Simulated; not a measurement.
# LiF (Fm-3m): V_Li, q = −1, part 2 of 2

One charge state (−1) of a vacancy in LiF (Fm-3m), run in a cell of 96 host atoms with 1 Li taken out.

Plane-wave PAW DFT, PBEsol; relaxation and single points of a defect supercell at fixed charge in a uniform background.

So far: The starting structure; Relaxation, PBEsol.

## 3. Single point on the relaxed structure

Level of this step: plane-wave PAW DFT, PBEsol; single point of a charged defect supercell on the structure relaxed with PBEsol; PAW set soft_1.

Defect states can disperse in a cell of this size, so the energy is taken again at a 2×2×2 shifted mesh, on the relaxed structure. This run also reports how far each state near the gap is spread.

The sampling is now a 2×2×2 shifted mesh.

qm1.point/input.yaml

```yaml
crystal:
  checkpoint: "../qm1.relax.run"
  host: checkpoint
total_charge: -1
basis:
  ecutwfc: 420
  xc_grid: 2
hamiltonian:
  xc: pbesol
  pseudopotentials: { kind: paw, paw: { folder: soft_1 }, xc_functional: pbe }
kpoints:
  mp_grid: { grid: [2, 2, 2], shift: [0.5, 0.5, 0.5] }
scf:
  occupations: { method: fermi_dirac, width: 0.01 }
  max_iter: 100
output:
  forces: true
  eigenvalues: true
  charged_corrections:
    epsilon: 2.09
    static_epsilon: 9.46
    defect_position: [0.666667, 0.5, 0.5]
  eigenstates: { localisation: true }
  populations: true
  band_densities: [{ bands: [v1, v1] }, { bands: [c1, c1] }]
  write_density: true
  write_potential: true
  volumetric_format: npy
checkpoint:
  read: "../qm1.relax.run"
  write: "../qm1.point.run"
  compress: false
  write_wavefunctions: false
  write_every: 100000
```

Started as:

```console
> dft run input.yaml --threads 4 --pin off --max-ram 7536MiB --backend cpu --events-out ev --progress --plain --runs-dir out
```

Numbers of over 12 decimals in the logs are rounded to 6 here.

The log of the run:

```text
[...]
crystal.checkpoint: the structure is that of <dir>, a `relax` run, at its step 4: its result, under pbesol at a charge of -1 e; 95 atoms read, 0 with a starting moment; crystal.structure_sha256 for this input is
[...]
Crystal: 95 atoms, lattice volume = 771.801 Å³
Basis set: ecut = 420 eV, 15053 PW (Γ), exchange–correlation on 120×160×160 points (8 copies of the dense FFT grid, shifted against one another)
Bands: 334, of which v1, the nominal top of the filled ones, is band 239 counted from 1 (238 counted from 0)
Symmetry: 1 space group operations
[...]
k-points: 4 of 8 (time reversal used)
[...]
SCF iter   4: F=-48104.175748 eV  HF=-48104.175747 eV  |F-HF|=8.00e-9  |Δ(HF+E_count)|=   2.26e-7  Δρ=1.42e-6  dr2=7.98e-9  ethr=2.09e-11  ⟨swp⟩=24.5  Hψ=10178  notcnv=0
SCF 1 converged in 4 iterations: F = -48104.175748 eV  dr2 = 7.98e-9
[...]
SCF converged after 4 iterations
Free energy (F): -48104.175748 eV
[...]
Internal energy: -48104.175748 eV  (E = F + TS)
E sigma→0 (E₀):  -48104.175748 eV
Fermi energy:    5.562849 eV
[...]
--- Forces (eV/Å), atoms counted from 1 ---
  atom   1  Li    -0.00092830     0.00278870    -0.00057287
  atom   2  F      0.00386123    -0.00024966    -0.00092604
  [... 43 atoms left out ...]
  atom  46  F      0.00014547    -0.00218865    -0.00632551
  [... 5 atoms left out ...]
  atom  52  F     -0.00041141    -0.00874849    -0.00371237
  [... 1 atom left out ...]
  atom  54  F      0.00901949    -0.00184503    -0.00599553
  [... 21 atoms left out ...]
  atom  76  F     -0.00805156     0.00159179     0.00218077
  atom  77  Li    -0.01199715     0.00073959    -0.01323172
  atom  78  F     -0.00212106     0.00834802    -0.00015617
  atom  79  Li     0.00052410     0.01218917    -0.00915787
  [... 4 atoms left out ...]
  atom  84  F     -0.00321126    -0.00063497     0.00416112
  [... 5 atoms left out ...]
  atom  90  Li     0.00054309    -0.01112242     0.00933600
  [... 1 atom left out ...]
  atom  92  Li     0.00901076     0.00063729     0.01190994
  [... 3 atoms left out ...]
  max |Σ_I F_I| component: 5.75e-6 eV/Å
--- Charged-cell corrections in eV (Makov–Payne, q = -1.000 e, ε = 2.090 of the electrons, 9.460 with the ions) ---
[...]
E_corr1          = +1.069962  (monopole, q²α_M/2εL)
  F Makov-Payne    = n/a  (the rows are of the electrons' constant alone; dft place-levels tells what screens the charge)
[...]
--- Band table (eV) ---
[...]
[... further k-points left out ...]
--- Löwdin populations: 95 sites ---
  site symbol       q [e]
     0     Li      2.2232
     1      F      7.7210
  [... 43 atoms left out ...]
    45      F      7.7309
  [... 5 atoms left out ...]
    51      F      7.7309
  [... 1 atom left out ...]
    53      F      7.7310
  [... 21 atoms left out ...]
    75      F      7.7310
    76     Li      2.2200
    77      F      7.7309
    78     Li      2.2201
  [... 4 atoms left out ...]
    83      F      7.7309
  [... 5 atoms left out ...]
    89     Li      2.2201
  [... 1 atom left out ...]
    91     Li      2.2201
  [... 3 atoms left out ...]
  spilling = 0.005966 (of n_electrons = 478.000000)
--- Band densities, each state counted as filled ---
  window                                       electrons  max residual (eV)  cut levels
  bands: [v1, v1]                               2.000000             3.3e-9           0
  bands: [c1, c1]                               2.000000             2.5e-5           0
```

Run time: 1.7 min. Hardware: 4 threads of Arm Neoverse V2, shared host; peak memory 4.6 GiB.

The column dr2 measures how far the density is from self-consistency, as an energy; F and HF (Harris–Foulkes) agree once it is small.

Under PBEsol at a 2×2×2 shifted mesh the largest force component on this structure is 0.02 eV/Å.

From eigenstates.tsv, first k-point; energies on the run's zero. The participation number counts the atoms that a state is spread over, of 95; bands count from 0.

```tsv
spin	band	energy (eV)	occupation	participation	largest share on	share
both	233	0.853	2.00	35.8	F20	0.06
both	234	0.898	2.00	15.8	F46	0.11
both	235	0.958	2.00	13.6	F76	0.17
both	236	0.991	2.00	19.8	F84	0.12
both	237	0.991	2.00	15.8	F54	0.14
both	238	1.008	2.00	11.3	F52	0.15
both	239	10.099	0.00	94.5	F8	0.01
both	240	11.049	0.00	94.0	Li43	0.01
both	241	11.286	0.00	82.1	F2	0.02
both	242	11.290	0.00	79.5	Li5	0.02
both	243	11.429	0.00	79.9	F95	0.02
```

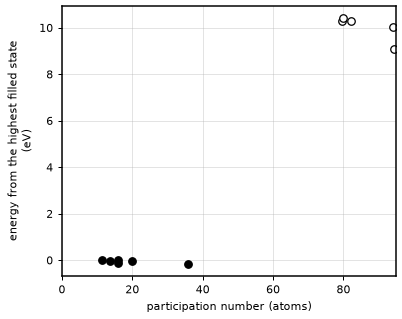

States next to the filling edge at the first k-point: energy against spread. Filled marks are occupied, open marks empty.

Under PBEsol at the first k-point of a 2×2×2 shifted mesh, the highest filled state is spread over 11 of 95 atoms, and the lowest empty one, 9.09 eV above it, is spread over 94 of 95 atoms.

Löwdin populations of the atoms near the centre, and their excess over far atoms of the same element, which can also hold differences between inequivalent host sites (the log counts sites from 0):

```tsv
atom	distance from the centre (Å)	electrons	excess
F78	2.11	7.731	0.009
F52	2.11	7.731	0.009
F84	2.12	7.731	0.009
F46	2.12	7.731	0.009
F54	2.12	7.731	0.010
F76	2.12	7.731	0.010
Li90	2.73	2.220	-0.003
Li79	2.73	2.220	-0.003
```

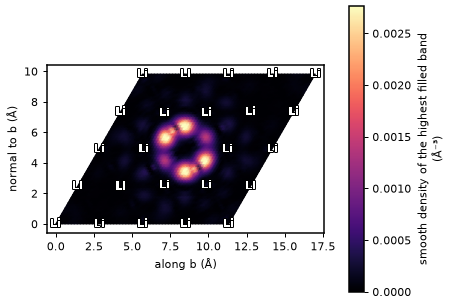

Smooth density of the highest filled band in the bc plane at fractional x = 0.667, through the centre, with atoms of Li within 0.45 Å of it.

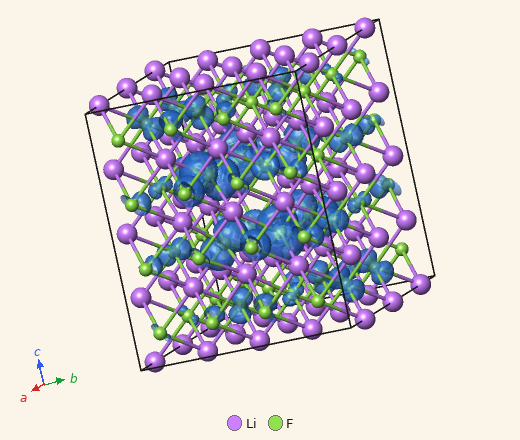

Surface of smooth density of the highest filled band = 0.014 Å⁻³, which holds about 70 % of the integral of its size.

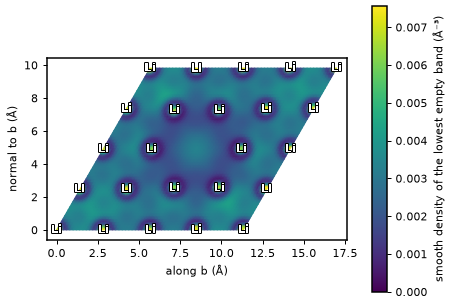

Smooth density of the lowest empty band in the bc plane at fractional x = 0.667, through the centre, with atoms of Li within 0.45 Å of it.

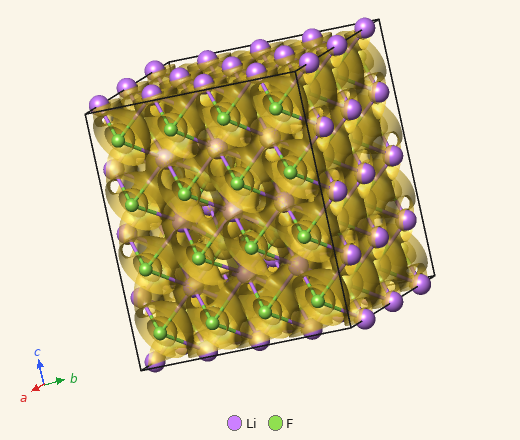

Surface of smooth density of the lowest empty band = 0.0025 Å⁻³, which holds about 70 % of the integral of its size.

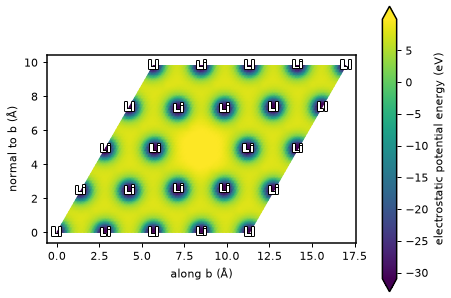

Electrostatic potential energy in the bc plane at fractional x = 0.667, through the centre, with atoms of Li within 0.45 Å of it. With pseudopotentials it is smooth inside the atoms' cores, unlike the true potential.

From the caveats of place-levels on the PBEsol run of this state at a 2×2×2 shifted mesh, each cut to its opening words:

- charge −1: it parts from the run at its places by a charge that spreads by about 2.5 Å along one vector (1.2 Å or more is wide), by its potential at epsilon 2.09, taken [...]

## 4. What came out

```
charge                                                                 : −1
total moment                                                           : none, the run has no spin polarisation
energy gained in the first finished relaxation of this state as set up : 1.25 eV, from the randomly displaced start
largest displacement from the ideal sites                              : 0.12 Å
atoms nearest to the centre                                            : F 2.11, F 2.11, F 2.12, F 2.12, F 2.12, F 2.12 Å
highest filled state at the first k-point                              : spread over 11 of 95 atoms
lowest empty state at the first k-point                                : 9.09 eV above it, spread over 94 of 95 atoms
```

What this shows: At charge −1 the cell relaxes by 1.25 eV from its start (a figure that depends in part on that start) in its first finished relaxation; after the last one (PBEsol) atoms stand up to 0.12 Å from the ideal sites; at the first k-point the highest filled state is spread over 11 of 95 atoms and the lowest empty one lies 9.09 eV above it. place-levels (PBEsol) holds charge −1 at 0 μB, and puts (0/−1) at 0.29 eV above the valence top, with a gap of 9.06 eV. The energy fell by 1.246 eV from the randomly displaced start; against the sites as typed, F76 ends farthest off, by 0.12 Å. Against a neutral run at the same places, place-levels reads the difference in charge as wide (2.52 Å where it is widest against the cell, wide from 1.20 Å); the carrier so read can be that of either run. Keep in mind: the images are only 8.5 Å apart; PBEsol makes the gap too small and tends to spread out bound carriers.

[Logs are printed without paths, hosts, clocks, repeated set-up lines and the standing remarks that a program may print on its own settings, such as how far it seeks lower states.]

[Hosts, paths, dates, database ids (printed as entryN), source tags and the programs' standing remarks are cut or masked in the printed files.]

[A defect's name tells the site on which it was built; relaxed atoms can leave that site.]

[For some hosts the program warned that the k-mesh of the response run may be too coarse for force constants and the static dielectric constant; such warnings are not shown here.]
